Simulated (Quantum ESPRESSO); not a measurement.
# Bands by layer and vacuum level of the (110) face of bcc Ta (6-atom slab), part 3 of 4

How far below the vacuum do the levels of the (110) face of bcc Ta (6-atom slab) lie, and where along the normal do they sit? Spin–orbit coupling is left out of the bands unless a step names it.

Quantum ESPRESSO 7.5; DFT, PBEsol, plane waves, ultrasoft GBRV pseudopotentials, scalar-relativistic.

So far. Step 2 (The crystal that the slab is cut from): The run ends at a pressure of -4.35 GPa.

## (6) Projected DOS and spectra

projwfc.x splits the states by atom and shell, which the spectra need, since each shell has its own cross section.

Contents of projwfc.in:

```
&projwfc
  prefix = 'pes'
  outdir = './tmp'
  filpdos = 'pes'
  ngauss = 0
  degauss = 0.01102
  DeltaE = 0.05
  Emin = -21.41
  Emax = 20.59
/
```

The run is started by

```bash
$ OMP_NUM_THREADS=1 mpirun -n 4 projwfc.x -in projwfc.in > projwfc.out
```

Output:

```text
[banner, memory and clock lines left out]
Program PROJWFC v.7.5 starts

          URL

     ./tmp/pes.save/

     IMPORTANT: XC functional enforced from input :
     Exchange-correlation= PBESOL
                           (   1   4  10   8   0   0   0)
     Any further DFT definition will be discarded
     Please, verify this is what you really want

     negative rho (up, down):  5.798E-01 0.000E+00

     Gaussian broadening (read from input): ngauss,degauss=   0    0.011020

     Calling projwave ....
     one sub-group per band group will be used

     linear algebra parallelized on   4 procs

  Problem Sizes
  natomwfc =           78
  nx       =           39
  nbnd     =           47
  nkstot   =          244
  npwx     =         1413
  nkb      =          150

     Atomic states used for projection
     (read from pseudopotential files):

     state #   1: atom   1 (Ta ), wfc  1 (l=0 m= 1)
     state #   2: atom   1 (Ta ), wfc  2 (l=1 m= 1)
     state #   3: atom   1 (Ta ), wfc  2 (l=1 m= 2)
     state #   4: atom   1 (Ta ), wfc  2 (l=1 m= 3)
     state #   5: atom   1 (Ta ), wfc  3 (l=2 m= 1)
     state #   6: atom   1 (Ta ), wfc  3 (l=2 m= 2)
     state #   7: atom   1 (Ta ), wfc  3 (l=2 m= 3)
     state #   8: atom   1 (Ta ), wfc  3 (l=2 m= 4)
     state #   9: atom   1 (Ta ), wfc  3 (l=2 m= 5)
     state #  10: atom   1 (Ta ), wfc  4 (l=0 m= 1)
     state #  11: atom   1 (Ta ), wfc  5 (l=1 m= 1)
     state #  12: atom   1 (Ta ), wfc  5 (l=1 m= 2)
     state #  13: atom   1 (Ta ), wfc  5 (l=1 m= 3)
     state #  14: atom   2 (Ta ), wfc  1 (l=0 m= 1)
     state #  15: atom   2 (Ta ), wfc  2 (l=1 m= 1)
     state #  16: atom   2 (Ta ), wfc  2 (l=1 m= 2)
[...]
state #  71: atom   6 (Ta ), wfc  3 (l=2 m= 2)
     state #  72: atom   6 (Ta ), wfc  3 (l=2 m= 3)
     state #  73: atom   6 (Ta ), wfc  3 (l=2 m= 4)
     state #  74: atom   6 (Ta ), wfc  3 (l=2 m= 5)
     state #  75: atom   6 (Ta ), wfc  4 (l=0 m= 1)
     state #  76: atom   6 (Ta ), wfc  5 (l=1 m= 1)
     state #  77: atom   6 (Ta ), wfc  5 (l=1 m= 2)
     state #  78: atom   6 (Ta ), wfc  5 (l=1 m= 3)

 k =   0.0000000000  0.0000000000  0.0000000000
==== e(   1) =   -58.90158 eV ====
     psi = 0.441*[#   1]+0.441*[#  66]+0.034*[#  24]+0.034*[#  63]+0.008*[#  23]
          +0.008*[#  62]+0.006*[#  14]+0.006*[#  53]+0.004*[#   5]+0.004*[#  70]
          +0.003*[#  36]+0.003*[#  49]+0.002*[#  10]+0.002*[#  75]
    |psi|^2 = 1.000
==== e(   2) =   -58.90158 eV ====
     psi = 0.438*[#   1]+0.438*[#  66]+0.040*[#  24]+0.040*[#  63]+0.005*[#  23]
          +0.005*[#  62]+0.005*[#  37]+0.005*[#  50]+0.005*[#  14]+0.005*[#  53]
          +0.004*[#   5]+0.004*[#  70]+0.001*[#  10]+0.001*[#  75]
    |psi|^2 = 1.000
==== e(   3) =   -58.54795 eV ====
     psi = 0.300*[#  27]+0.300*[#  40]+0.135*[#  14]+0.135*[#  53]+0.027*[#  24]
          +0.027*[#  63]+0.011*[#  11]+0.011*[#  76]+0.008*[#  36]+0.008*[#  49]
          +0.007*[#  10]+0.007*[#  75]+0.005*[#  23]+0.005*[#  62]+0.004*[#  37]
          +0.004*[#  50]+0.001*[#   1]+0.001*[#  66]
    |psi|^2 = 1.000
==== e(   4) =   -58.52264 eV ====
     psi = 0.327*[#  14]+0.327*[#  53]+0.083*[#  27]+0.083*[#  40]+0.055*[#  37]
          +0.055*[#  50]+0.017*[#  11]+0.017*[#  76]+0.006*[#  10]+0.006*[#  75]
          +0.005*[#   1]+0.005*[#  66]+0.004*[#  24]+0.004*[#  63]+0.002*[#  18]
          +0.002*[#  57]+0.001*[#   5]+0.001*[#  70]
    |psi|^2 = 1.000
==== e(   5) =   -58.49277 eV ====
     psi = 0.295*[#  14]+0.295*[#  53]+0.125*[#  27]+0.125*[#  40]+0.043*[#  37]
          +0.043*[#  50]+0.012*[#  11]+0.012*[#  76]+0.006*[#  24]+0.006*[#  63]
          +0.005*[#   1]+0.005*[#  18]+0.005*[#  57]+0.005*[#  66]+0.003*[#  23]
          +0.003*[#  62]+0.002*[#  10]+0.002*[#  75]+0.002*[#  31]+0.002*[#  44]
          +0.001*[#   5]+0.002*[#  36]+0.002*[#  49]+0.001*[#  70]
    |psi|^2 = 1.000
==== e(   6) =   -58.46022 eV ====
     psi = 0.353*[#  27]+0.353*[#  40]+0.098*[#  14]+0.098*[#  53]+0.015*[#  24]
          +0.015*[#  63]+0.011*[#  31]+0.011*[#  44]+0.006*[#  36]+0.006*[#  49]
          +0.004*[#  37]+0.004*[#  50]+0.004*[#  11]+0.004*[#  18]+0.004*[#  57]
          +0.004*[#  76]+0.002*[#   1]+0.002*[#  66]+0.001*[#  23]+0.001*[#  62]

    |psi|^2 = 1.000
==== e(   7) =   -25.77648 eV ====
     psi = 0.277*[#   2]+0.277*[#  67]+0.147*[#  15]+0.147*[#  54]+0.059*[#  28]
          +0.059*[#  41]+0.008*[#  24]+0.008*[#  63]+0.005*[#  11]+0.005*[#  76]
          +0.003*[#  37]+0.003*[#  50]
    |psi|^2 = 1.000
==== e(   8) =   -25.74792 eV ====
     psi = 0.332*[#   2]+0.332*[#  67]+0.139*[#  15]+0.139*[#  54]+0.010*[#  28]
          +0.010*[#  41]+0.008*[#  24]+0.008*[#  63]+0.007*[#  11]+0.007*[#  76]
          +0.002*[#  23]+0.002*[#  62]+0.001*[#  36]+0.001*[#  49]
    |psi|^2 = 1.000
==== e(   9) =   -25.41248 eV ====
     psi = 0.349*[#  28]+0.349*[#  41]+0.118*[#   2]+0.118*[#  67]+0.014*[#  37]
          +0.014*[#  50]+0.008*[#  15]+0.008*[#  54]+0.005*[#  23]+0.005*[#  62]
          +0.002*[#  11]+0.002*[#  76]+0.001*[#  36]+0.001*[#  49]
    |psi|^2 = 1.000
==== e(  10) =   -25.05918 eV ====
     psi = 0.278*[#   4]+0.278*[#  69]+0.139*[#   3]+0.139*[#  68]+0.043*[#  17]
          +0.043*[#  56]+0.021*[#  16]+0.021*[#  55]+0.009*[#  13]+0.009*[#  78]
[...]
+0.001*[#  42]
    |psi|^2 = 1.000
==== e(  11) =   -25.05914 eV ====
     psi = 0.181*[#  28]+0.181*[#  41]+0.174*[#  15]+0.174*[#  54]+0.126*[#   2]
[...]
+0.002*[#  75]
    |psi|^2 = 1.000
==== e(  12) =   -25.05860 eV ====
     psi = 0.280*[#   4]+0.280*[#  69]+0.140*[#   3]+0.140*[#  68]+0.041*[#  17]
[...]
+0.005*[#  12]+0.005*[#  77]+0.001*[#  30]+0.001*[#  43]
    |psi|^2 = 1.000
==== e(  13) =   -24.81890 eV ====
     psi = 0.317*[#   3]+0.317*[#  68]+0.158*[#   4]+0.158*[#  69]+0.016*[#  12]
          +0.016*[#  77]+0.008*[#  13]+0.008*[#  78]
    |psi|^2 = 1.000
==== e(  14) =   -24.81857 eV ====
     psi = 0.317*[#   3]+0.317*[#  68]+0.158*[#   4]+0.158*[#  69]+0.016*[#  12]
          +0.016*[#  77]+0.008*[#  13]+0.008*[#  78]
    |psi|^2 = 1.000
==== e(  15) =   -24.78224 eV ====
     psi = 0.265*[#  30]+0.265*[#  43]+0.133*[#  29]+0.133*[#  42]+0.043*[#  17]
[...]
+0.003*[#  51]+0.001*[#  13]+0.001*[#  78]
    |psi|^2 = 1.000
==== e(  16) =   -24.77449 eV ====
     psi = 0.325*[#  15]+0.325*[#  54]+0.092*[#   2]+0.092*[#  67]+0.068*[#  28]
[...]
|psi|^2 = 1.000
[...]
+0.002*[#  38]+0.002*[#  51]+0.001*[#  12]+0.001*[#  77]
[...]
+0.002*[#  38]+0.002*[#  51]+0.001*[#  12]+0.001*[#  77]
[...]
+0.002*[#  76]
[...]
+0.016*[#  64]+0.008*[#  26]+0.008*[#  65]
[...]
+0.016*[#  64]+0.008*[#  26]+0.008*[#  65]
[...]
+0.013*[#  51]+0.007*[#  39]+0.007*[#  52]
[...]
+0.020*[#  51]+0.010*[#  39]+0.010*[#  52]
[...]
+0.004*[#  66]+0.001*[#   2]+0.001*[#  67]
[...]
+0.003*[#  67]
[...]
+0.002*[#  57]
[...]
+0.005*[#  53]+0.003*[#  28]+0.003*[#  41]
[...]
+0.002*[#  40]+0.002*[#   2]+0.002*[#  67]
[...]
+0.003*[#  37]+0.003*[#  50]+0.001*[#  35]+0.001*[#  48]
[...]
+0.016*[#   9]+0.016*[#  74]
[...]
+0.003*[#  35]+0.003*[#  48]
[...]
+0.001*[#  22]+0.001*[#  61]
[...]
+0.001*[#  67]
[...]
+0.002*[#   2]+0.002*[#  67]+0.002*[#  36]+0.002*[#  49]
[...]
+0.010*[#  22]+0.010*[#  61]
[...]
+0.005*[#  35]+0.005*[#  48]
[...]
+0.001*[#  10]+0.001*[#  67]+0.001*[#  75]
[...]
+0.007*[#   9]+0.007*[#  74]
[...]
+0.001*[#  62]
[...]
+0.029*[#   6]+0.029*[#  71]
[...]
+0.001*[#  62]+0.001*[#  14]+0.001*[#  53]
[...]
+0.013*[#  32]+0.013*[#  45]
[...]
+0.002*[#  74]+0.001*[#  21]+0.001*[#  60]
[...]
+0.014*[#  19]+0.014*[#  58]+0.002*[#  26]+0.002*[#  65]
[...]
+0.004*[#  70]
[...]
k =   0.0000000000  0.0482118282  0.0000000000
[...]
+0.002*[#  65]+0.001*[#  10]+0.001*[#  75]
[...]
+0.002*[#  65]
[...]
+0.001*[#   1]+0.001*[#  66]
[...]
+0.001*[#   5]+0.001*[#  36]+0.001*[#  49]+0.001*[#  70]
[...]
+0.002*[#  37]+0.002*[#  50]
[...]
+0.002*[#  23]+0.002*[#  62]+0.001*[#  36]+0.001*[#  49]
[...]
+0.001*[#  49]
[...]
+0.003*[#  54]
[...]
+0.003*[#   2]+0.003*[#  67]+0.002*[#  28]+0.002*[#  41]
[...]
+0.004*[#  16]+0.004*[#  55]+0.001*[#  13]+0.001*[#  78]
[...]
+0.001*[#  50]+0.001*[#  63]
[...]
+0.001*[#  39]+0.001*[#  52]
[...]
+0.008*[#  29]+0.008*[#  42]+0.001*[#  39]+0.001*[#  52]
[...]
+0.001*[#  39]+0.001*[#  52]
[...]
+0.002*[#  39]+0.002*[#  52]
[...]
+0.001*[#  26]+0.001*[#  65]
[...]
+0.001*[#  48]
[...]
+0.001*[#  58]
[...]
+0.001*[#  73]
[...]
+0.002*[#  73]
[...]
k =   0.0000000000  0.0964236563  0.0000000000
[...]
+0.001*[#  49]
[...]
k =   0.0000000000  0.1446354845  0.0000000000
[...]
+0.001*[#   2]+0.001*[#  67]+0.001*[#  36]+0.001*[#  49]
[...]
+0.001*[#  22]+0.001*[#  39]+0.001*[#  52]+0.001*[#  61]
[...]
+0.003*[#  73]+0.002*[#  39]+0.002*[#  52]
[...]
k =   0.0000000000  0.1928473126  0.0000000000
[...]
+0.001*[#   5]+0.001*[#  70]+0.001*[#  10]+0.001*[#  75]
[...]
+0.001*[#   5]+0.001*[#  70]+0.001*[#  10]+0.001*[#  75]
[...]
+0.002*[#  66]+0.001*[#  37]+0.001*[#  50]
[...]
+0.002*[#  13]+0.002*[#  78]+0.002*[#  36]+0.002*[#  49]
[...]
+0.001*[#   1]+0.001*[#  66]
[...]
+0.001*[#  46]+0.001*[#  62]
[...]
+0.002*[#  59]+0.002*[#  72]+0.001*[#  26]+0.001*[#  65]
[...]
+0.002*[#  37]+0.002*[#  50]+0.001*[#  13]+0.001*[#  78]
[...]
+0.006*[#  67]+0.003*[#  36]+0.003*[#  49]
[...]
+0.001*[#  18]+0.001*[#  57]+0.001*[#  75]
[...]
+0.001*[#   2]+0.001*[#  67]+0.001*[#  23]+0.001*[#  62]
[...]
+0.003*[#  36]+0.003*[#  49]+0
[... cut ...]
*[#  33]+0.001*[#  46]

[...]
+0.001*[#  49]
[...]
+0.001*[#  76]
[...]
+0.004*[#  50]+0.003*[#  16]+0.003*[#  55]
[...]
+0.001*[#  35]+0.001*[#  48]
[...]
+0.001*[#  20]+0.001*[#  59]
[...]
+0.001*[#  37]+0.001*[#  50]
[...]
+0.001*[#  45]+0.001*[#  55]+0.001*[#  70]
[...]
+0.001*[#  65]+0.001*[#  68]
[...]
+0.001*[#  69]
[...]
+0.002*[#  12]+0.002*[#  77]
[...]
+0.001*[#  23]
[...]
+0.001*[#  72]
[...]
+0.001*[#  78]
[...]
|psi|^2 = 0.997
==== e(  40) =     8.35580 eV ====
     psi = 0.083*[#  25]+0.083*[#  64]+0.045*[#  21]+0.045*[#  60]+0.044*[#   5]
[...]
+0.001*[#  53]+0.001*[#   7]+0.001*[#  72]
    |psi|^2 = 0.997
==== e(  41) =     8.80701 eV ====
     psi = 0.137*[#  12]+0.137*[#  77]+0.080*[#   9]+0.080*[#  74]+0.038*[#   8]
[...]
+0.001*[#  76]
    |psi|^2 = 0.994
==== e(  42) =     9.00779 eV ====
     psi = 0.123*[#  12]+0.123*[#  77]+0.067*[#   9]+0.067*[#  74]+0.066*[#  38]
[...]
|psi|^2 = 0.994
==== e(  43) =    10.54076 eV ====
     psi = 0.214*[#   7]+0.214*[#  72]+0.073*[#  20]+0.073*[#  59]+0.037*[#  34]
[...]
+0.001*[#  60]+0.001*[#  78]
    |psi|^2 = 0.990
==== e(  44) =    10.72524 eV ====
     psi = 0.248*[#   7]+0.248*[#  72]+0.058*[#   5]+0.058*[#  70]+0.034*[#  11]
[...]
+0.002*[#  78]+0.002*[#  24]+0.002*[#  63]
    |psi|^2 = 0.992
==== e(  45) =    11.13240 eV ====
     psi = 0.260*[#  33]+0.260*[#  46]+0.052*[#  21]+0.052*[#  60]+0.050*[#  20]
[...]
|psi|^2 = 0.988
==== e(  46) =    11.61733 eV ====
     psi = 0.112*[#  20]+0.112*[#  59]+0.071*[#  33]+0.071*[#  46]+0.056*[#   7]
[...]
+0.019*[#  76]+0.016*[#  32]+0.016*[#  45]+0.013*[#  12]+0.013*[#  77]
          +0.012*[#  21]+0.012*[#  60]+0.010*[#  36]+0.010*[#  49]+0.010*[#   9]
          +0.010*[#  31]+0.010*[#  44]+0.010*[#  74]+0.008*[#  19]+0.008*[#  58]
          +0.005*[#  25]+0.005*[#  64]+0.005*[#  18]+0.005*[#  57]+0.004*[#  37]
          +0.004*[#  50]+0.003*[#  35]+0.003*[#  48]+0.003*[#  22]+0.003*[#  61]
          +0.003*[#  23]+0.003*[#  62]+0.003*[#  24]+0.003*[#  63]+0.002*[#  38]
          +0.002*[#  51]
    |psi|^2 = 0.991
==== e(  47) =    12.14427 eV ====
     psi = 0.200*[#  20]+0.200*[#  59]+0.097*[#   5]+0.097*[#  70]+0.027*[#   8]
          +0.027*[#  34]+0.027*[#  47]+0.027*[#  73]+0.026*[#  31]+0.026*[#  44]
          +0.022*[#  12]+0.022*[#  77]+0.018*[#  11]+0.018*[#  76]+0.015*[#   9]
```

Run time: 11 s. Hardware: 4 MPI ranks of Arm Neoverse V2, shared host; 49 s of CPU time.

This step gave:

```yaml
zero_of_energy: Fermi level
share_of_occupied_states_in_no_projected_shell: 0.0018 of the occupied states in the window
dos_at_the_fermi_level: 7.930 states/eV/cell
```

The DOS has structure finer than the step of the table below, so its rows give means over 1 eV, whole bins alone (the curve runs from -9.52 to 1.28 eV). Peaks (eV: height): total -2.9: 6.55, -1.4: 12.1, -0.4: 10.4; Ta 5d -2.9: 5.21, -1.4: 11.1, -0.4: 8.23; Ta 6p -4.1: 0.909, -0.4: 1.96; Ta 6s -5.7: 0.440, -4.1: 0.849, -0.5: 0.230.

Table of DOS by E, zero at the Fermi level; means over each step; values in states/eV/cell:

```
E (eV)   total    Ta 5d    Ta 6p   Ta 6s
    -9       0        0        0       0
    -8  0.0477   7.2e-5  0.00666  0.0410
    -7   0.365  0.00476    0.119   0.241
    -6   0.684   0.0380    0.304   0.341
    -5    1.29    0.254    0.558   0.473
    -4    3.68     2.10    0.818   0.757
    -3    5.45     4.22    0.704   0.524
    -2    4.37     3.88    0.369   0.111
    -1    9.49     8.27     1.07   0.130
     0    8.00     6.21     1.61   0.151
```

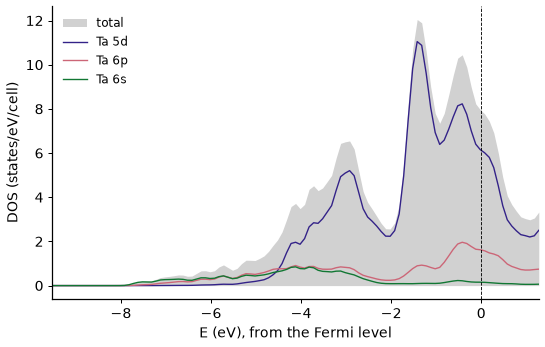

DOS, plotted against E.

This run's widths, added to any smearing of the DOS itself: Gaussian 0.3 eV, Lorentzian 0.2 eV plus 0.08 an eV of depth. Intensity against binding energy, zero at the Fermi level; values in % of the maximum within 13 eV:

```
binding energy (eV)  21.2 eV  150 eV  250 eV  1486.7 eV  8047.8 eV
                 -1     2.94    3.04    3.03       2.96       3.05
                  0     44.5    45.8    45.6       44.7       45.8
                  1     89.4    90.3    90.0       89.4       89.8
                  2     44.5    45.5    45.3       44.6       45.3
                  3     49.1    52.7    52.5       50.2       53.6
                  4     24.9    30.2    29.9       26.5       31.5
                  5     6.15    10.1    9.80       7.30       10.9
                  6     2.07    4.82    4.63       2.88       5.38
                  7    0.966    2.69    2.58       1.48       3.05
                  8    0.548    1.08    1.05      0.710       1.20
                  9    0.370   0.537   0.527      0.420      0.572
```

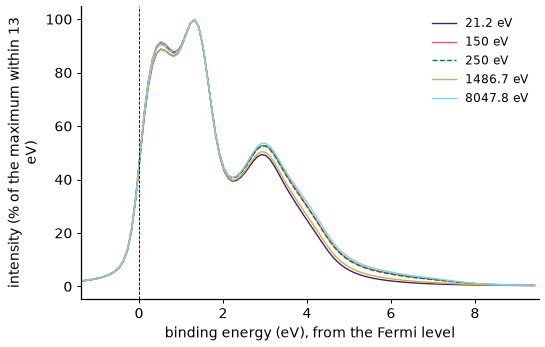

Intensity, plotted against binding energy.

Maxima picked by a test of local sharpness, so broad peaks and shoulders can be missing; peaks within 0.45 eV of a curve's cut are left out. Valence peaks, by row:

```
photon energy (eV)  binding energy (eV)  height (% of the maximum within 13 eV)  main shell  its share (%)
              21.2                2.947                                   49.41       Ta 5d          99.21
              21.2                1.297                                     100       Ta 5d          99.56
              21.2               0.5469                                    88.9       Ta 5d           99.1
               150                2.947                                   52.88       Ta 5d           90.4
               150                1.297                                     100       Ta 5d          97.37
               150               0.5469                                   91.51       Ta 5d          94.97
               250                2.947                                    52.7       Ta 5d          91.08
               250                1.297                                     100       Ta 5d          97.58
               250               0.5469                                   90.79       Ta 5d          95.38
              1487                2.947                                   50.53       Ta 5d          96.63
              1487                1.297                                     100       Ta 5d          99.02
              1487               0.5469                                    88.9       Ta 5d          98.07
              8048                2.947                                   53.74       Ta 5d           88.9
              8048                1.297                                     100       Ta 5d          96.84
              8048               0.4969                                   90.61       Ta 5d          93.85
```

Shapes are the site's partial DOS without matrix elements, which overweights lines from ligand s bands. Intensity, Ta L-beta5 against emission energy less the core level's binding energy, zero at the Fermi level; read off at these points:

```
emission energy less the core level's binding energy (eV)  intensity, Ta L-beta5 (% of the unpolarised maximum)
                                                    -9.50                                                  12.2
                                                    -9.00                                                  13.9
                                                    -8.50                                                  15.9
                                                    -8.00                                                  18.3
                                                    -7.50                                                  21.3
                                                    -7.00                                                  25.0
                                                    -6.50                                                  29.5
                                                    -6.00                                                  35.1
                                                    -5.50                                                  41.7
                                                    -5.00                                                  49.5
                                                    -4.50                                                  58.2
                                                    -4.00                                                  67.5
                                                    -3.50                                                  76.8
                                                    -3.00                                                  85.4
                                                    -2.50                                                  92.7
                                                    -2.00                                                  97.9
                                                    -1.50                                                 100.0
                                                    -1.42                                                 100.0
                                                    -1.00                                                  98.2
                                                    -0.50                                                  92.2
                                                     0.00                                                  83.0
                                                     0.50                                                  71.9
                                                     1.00                                                  60.6
```

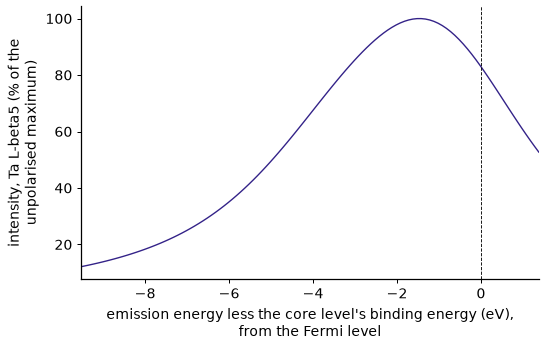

Intensity, Ta L-beta5 against emission energy less the core level's binding energy.

Window up to 1.3 eV. Shell moments, by row:

```
element  shell  occupied states an atom  centre of occupied part (eV)  rms width of occupied part (eV)  centre up to the window's top (eV)  rms width up to the window's top (eV)
     Ta     6s                   0.4514                        -4.201                            1.702                              -3.996                                  1.927
     Ta     6p                    0.808                        -2.636                            1.978                              -1.914                                  2.204
     Ta     5d                    3.731                        -1.751                            1.221                              -1.345                                  1.422
```

Recipe: projected DOS times atomic cross section and asymmetry factor (linear light, 54.7° from the polarisation), occupied states only, Fermi edge at 300 K, a Lorentzian width of 0.2 eV growing by 0.08 eV per eV of binding energy, and a resolution of 0.3 eV. Each atom is damped by exp[−depth/(λ cos θ)], θ = 0° from the normal, λ from the universal curve. The files freeze Ta 4f, so the spectra stop above those lines. Curves are cut 10 eV under the photon energy, above any shell that the free atom's threshold puts out of reach, or at the lower edge of the window: 9.5 eV at 21.2 eV, 9.5 eV at 150 eV, 9.5 eV at 250 eV, 9.5 eV at 1486.7 eV and 9.5 eV at 8047.8 eV. Matrix elements of the solid and inelastic losses aren't modelled, nor non-dipole terms, which matter above 3 keV.

How the area divides among the shells (%):

```
shell  21.2 eV  150 eV  250 eV  1486.7 eV  8047.8 eV
Ta 6s      0.1     6.6     6.2        2.1        7.6
Ta 6p      0.9     3.4     3.1        1.5        4.2
Ta 5d     99.0    90.0    90.6       96.4       88.3
```

At the Fermi level the DOS is 7.93 states/eV a cell, and on the broadened curves Ta 5d holds 77 % of the total there.

[end of part 3 of 4]

[Logs are printed without paths, hosts, clocks, repeated set-up lines and the standing remarks that a program may print on its own settings, such as how far it seeks lower states.]

[Hosts, paths, dates, database ids (printed as entryN), source tags and the programs' standing remarks are cut or masked in the printed files.]

[Maps of the electrostatic potential energy from the unnamed code leave out the sawtooth potential of an applied field or a dipole correction, so their vacuum need not be flat; work functions include it.]
